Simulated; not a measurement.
# AlFe: a line through a two-coordinate scan, part 2 of 2

Aim: follow the energy of AlFe (Pm-3m, No. 221; 2 atoms in the cell) along one coordinate, c/a of the conventional cell, with the other held at volume per atom = 10.59 Å³.

DFT PBEsol, scalar-relativistic, plane waves, PAW.

### Step 11. The run at (10.59 Å³, 1.321)

The input, input.yaml:

```yaml
crystal:
  lattice:
    - [2.5220184733, 0.0, 0.0]
    - [0.0, 2.5220184733, 0.0]
    - [0.0, 0.0, 3.3308297977]
  atoms:
    - { symbol: Al, position: [0.0, 0.0, 0.0] }
    - { symbol: Fe, position: [0.5, 0.5, 0.5], spin: 0.75 }
basis:
  ecutwfc: 520.0
kpoints:
  mp_grid: { grid: [18, 18, 18] }
hamiltonian:
  xc: pbesol
scf:
  occupations: { method: gaussian, width: 0.15 }
output:
  forces: true
  stress: true
  eigenvalues: true
  populations: true
magnetization:
  spin_polarized: true
```

On the command line:

```console
$ dft run input.yaml --threads 1 --pin off --max-ram 2048MiB --backend cpu --events-out ev --progress --plain --runs-dir out
```

Standard output, shortened:

```text
[...]
SCF converged after 11 iterations
Magnetization: 1.3226 μB (10.1613 up, 8.8387 down)
Absolute magnetization: 1.4430 μB (∫|ρ↑−ρ↓|, with the PAW one-centre terms)
Spin contamination: 0.0200 ħ² per cell (⟨S²⟩ above its minimum at these occupations)
Per-site moments (μB) at R_I (Å): [(-0.03297194148857814, 1.0065249673639398), (1.3391069294615965, 1.0065249673639398)]
Free energy (F): -4973.700509 eV
[...]
E sigma→0 (E₀):  -4973.688137 eV
Entropy (-TS):   -0.024743 eV (-12.372 meV/atom)
Fermi energy:    16.357098 eV
[...]
--- Forces (eV/Å), atoms counted from 1 ---
  atom   1  Al    -0.00000000     0.00000000     0.00000000
  atom   2  Fe     0.00000000     0.00000000     0.00000000
[...]
--- Stress (GPa, compression-positive) ---
       32.851302       0.000000       0.000000
        0.000000      32.851302       0.000000
        0.000000       0.000000      21.253913
  P = ⅓ Tr σ = 28.9855 GPa (289.855 kbar)
--- Band table (eV; the first three rows and the last of 1100) ---
  k-point 0 ↑: bands = ["-70.8407", "-37.0007", "-37.0007", "-36.9316", "4.7115", "12.3120", "12.9049", "15.3844", "15.3844", "15.7093", "17.0097", "23.0021", "26.4915", "26.7524"]
[...]
--- Löwdin populations: 2 sites ---
  site symbol       q [e]    m [muB]
     0     Al      3.1488    -0.0582
     1     Fe     15.6937     1.3832
  spilling = 0.008290 (of n_electrons = 19.000000)
```

Wall time 29 s (1 thread of Arm Neoverse V2, shared host); peak memory 0.61 GiB.

That is 203 meV/atom from the zero.

### Step 12. Variant: mp_grid.grid [12, 12, 12]

input.yaml, as its differences from that of step 11:

```diff
@@ -11,3 +11,3 @@
 kpoints:
-  mp_grid: { grid: [18, 18, 18] }
+  mp_grid: { grid: [12, 12, 12] }
 hamiltonian:
@@ -18,5 +18,4 @@
   forces: true
+  eigenvalues: true
   stress: true
-  eigenvalues: true
-  populations: true
 magnetization:
```

On the command line:

```console
$ dft run input.yaml --threads 1 --pin off --max-ram 2048MiB --backend cpu --events-out ev --progress --plain --runs-dir out
```

Standard output, shortened:

```text
Warning: RAYON_NUM_THREADS=1 ignored (pool sized by the plan → 1); use --threads N
[...]
[... 4 set-up lines as earlier in the session ...]
[...]
Crystal: 2 atoms, lattice volume = 21.186 Å³
Basis set: ecut = 520 eV, 553 PW (Γ), exchange–correlation on 40×40×50 points (8 copies of the dense FFT grid, shifted against one another)
Bands: 14, of which v1, the nominal top of the filled ones, is band 10 counted from 1 (9 counted from 0)
[... 2 set-up lines as earlier in the session ...]
Magnetic group: BNS 123.339 (UNI 999), of the structure as read, at distance tolerance 2.8e-5 Å
k-points: 196 of 1728
[...]
Starting moments: Σ|m| = 0.75 μB on 1 of 2 sites
[...]
Magnetization: 1.3292 μB (10.1646 up, 8.8354 down)
Absolute magnetization: 1.4463 μB (∫|ρ↑−ρ↓|, with the PAW one-centre terms)
Spin contamination: 0.0201 ħ² per cell (⟨S²⟩ above its minimum at these occupations)
Per-site moments (μB) at R_I (Å): [(-0.03211730145365897, 1.0065249673639398), (1.3436280913724932, 1.0065249673639398)]
Free energy (F): -4973.698578 eV
[...]
E sigma→0 (E₀):  -4973.685695 eV
Entropy (-TS):   -0.025767 eV (-12.884 meV/atom)
Fermi energy:    16.356594 eV
[...]
--- Forces (eV/Å), atoms counted from 1 ---
  atom   1  Al     0.00000000     0.00000000     0.00000000
  atom   2  Fe     0.00000000     0.00000000     0.00000000
[...]
--- Stress (GPa, compression-positive) ---
       32.884975       0.000000       0.000000
        0.000000      32.884975       0.000000
        0.000000       0.000000      21.392489
  P = ⅓ Tr σ = 29.0541 GPa (290.541 kbar)
--- Band table (eV; the first three rows and the last of 392) ---
  k-point 0 ↑: bands = ["-70.8460", "-37.0041", "-37.0041", "-36.9405", "4.7105", "12.3094", "12.9063", "15.3766", "15.3766", "15.7040", "17.0082", "23.0001", "26.4910", "26.7512"]
[...]
```

Run time: 9.5 s. Hardware: 1 thread of Arm Neoverse V2, shared host; peak memory 0.4 GiB.

```csv
run,ending,energy change,pressure (GPa),gap (eV),abs. moment (μB),force (eV/Å),cycles,time
step 11,converged,0,29.0,0.00,1.44,0.00,11,29 s
variant,converged,+1.0 meV/atom,29.1,0.00,1.45,0.00,11,9.5 s
```

Changing the k-point mesh moves the energy by +1.0 meV/atom. Sampling errors of the energy have no fixed sign. Cost: 9.5 s against 29 s.

### Step 13. The run at (10.59 Å³, 1.449)

input.yaml, as its differences from that of step 11:

```diff
@@ -2,5 +2,5 @@
   lattice:
-    - [2.5220184733, 0.0, 0.0]
-    - [0.0, 2.5220184733, 0.0]
-    - [0.0, 0.0, 3.3308297977]
+    - [2.4452702315, 0.0, 0.0]
+    - [0.0, 2.4452702315, 0.0]
+    - [0.0, 0.0, 3.5431965654]
   atoms:
```

On the command line:

```console
$ dft run input.yaml --threads 1 --pin off --max-ram 2048MiB --backend cpu --events-out ev --progress --plain --runs-dir out
```

Standard output, shortened:

```text
Warning: RAYON_NUM_THREADS=1 ignored (pool sized by the plan → 1); use --threads N
[...]
[... 4 set-up lines as earlier in the session ...]
[...]
Crystal: 2 atoms, lattice volume = 21.186 Å³
Basis set: ecut = 520 eV, 585 PW (Γ), exchange–correlation on 40×40×54 points (8 copies of the dense FFT grid, shifted against one another)
Bands: 14, of which v1, the nominal top of the filled ones, is band 10 counted from 1 (9 counted from 0)
[... 2 set-up lines as earlier in the session ...]
Magnetic group: BNS 123.339 (UNI 999), of the structure as read, at distance tolerance 2.8e-5 Å
k-points: 550 of 5832
[...]
Starting moments: Σ|m| = 0.75 μB on 1 of 2 sites
[...]
Per-site moments (μB) at R_I (Å): [(-0.03444181345316113, 1.00867397049375), (1.5303955593945997, 1.00867397049375)]
Free energy (F): -4973.601921 eV
[...]
E sigma→0 (E₀):  -4973.594157 eV
Entropy (-TS):   -0.015527 eV (-7.763 meV/atom)
Fermi energy:    16.480527 eV
[...]
--- Forces (eV/Å), atoms counted from 1 ---
  atom   1  Al    -0.00000000    -0.00000000     0.00000000
  atom   2  Fe     0.00000000     0.00000000     0.00000000
[...]
--- Stress (GPa, compression-positive) ---
       37.522792       0.000000       0.000000
        0.000000      37.522792       0.000000
        0.000000       0.000000      21.088028
  P = ⅓ Tr σ = 32.0445 GPa (320.445 kbar)
--- Band table (eV; the first three rows and the last of 1100) ---
  k-point 0 ↑: bands = ["-70.9768", "-37.0966", "-37.0966", "-37.0320", "4.6519", "12.1173", "12.7968", "15.3651", "15.3651", "15.5485", "15.8042", "21.6636", "26.7621", "28.1677"]
[...]
--- Löwdin populations: 2 sites ---
  site symbol       q [e]    m [muB]
     0     Al      3.1746    -0.0491
     1     Fe     15.6671     1.5663
  spilling = 0.008331 (of n_electrons = 19.000000)
```

Run time: 29 s. Hardware: 1 thread of Arm Neoverse V2, shared host; peak memory 0.61 GiB.

Energy on the map's scale: 253 meV/atom.

### Step 14. What came out

This closing draws on all 2 parts.

```
c/a of the conventional cell  step  energy (meV/atom)  slope (meV/atom per unit)  pressure (GPa)  magnetic moment (μB per cell)  absolute magnetic moment (μB per cell)
                       0.831     3                200                      −2288            24.5                           0.78                                    0.88
                       0.911     4                 85                       −806            20.3                           0.68                                    0.75
                       1.000     7                 51                          0            19.0                           0.63                                    0.69
                       1.097     8                 82                        590            20.1                           0.66                                    0.72
                       1.204    10                150                        493            24.9                           1.06                                    1.18
                       1.321    11                203                        387            29.0                           1.32                                    1.44
                       1.449    13                253                        500            32.0                           1.51                                    1.64
```

Energies count from the relaxed crystal. Slopes come from the forces (and the stress, where the cell changes), not from differences of energies.

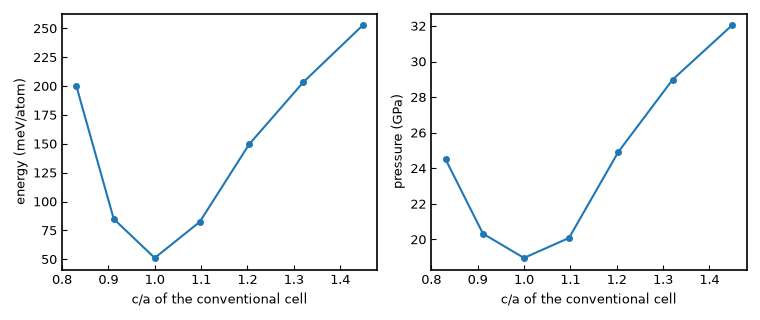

Energy and pressure along the line.

```csv
run,outcome
"step 5, run with ecutwfc 120 eV (against step 4)","converged, 12 SCF cycles; not a sound result"
"step 9, run with hubbard.sites [{species: Fe, l: d, u_eff: 2.0}], hubbard.double_counting amf, preconditioner resta, chi_scale 0.1 (against step 8)",-78.4 meV/atom; the pressure goes from 20.1 to 22.9 GPa; the absolute moment goes from 0.72 to 0.80 μB
"step 12, run with mp_grid.grid [12, 12, 12] (against step 11)",+1.0 meV/atom
```

What this shows: Along the line the energy is lowest at 1.000, 51 meV/atom from the zero. A fit to energies and slopes at the lowest point and its two neighbours puts the minimum at 1.0001, with a curvature of about 7700 meV/atom per (unit)². The highest point computed, at 1.449, lies 202 meV/atom above the lowest. This is one cut through a surface in two coordinates; the map's lowest point lies off it.
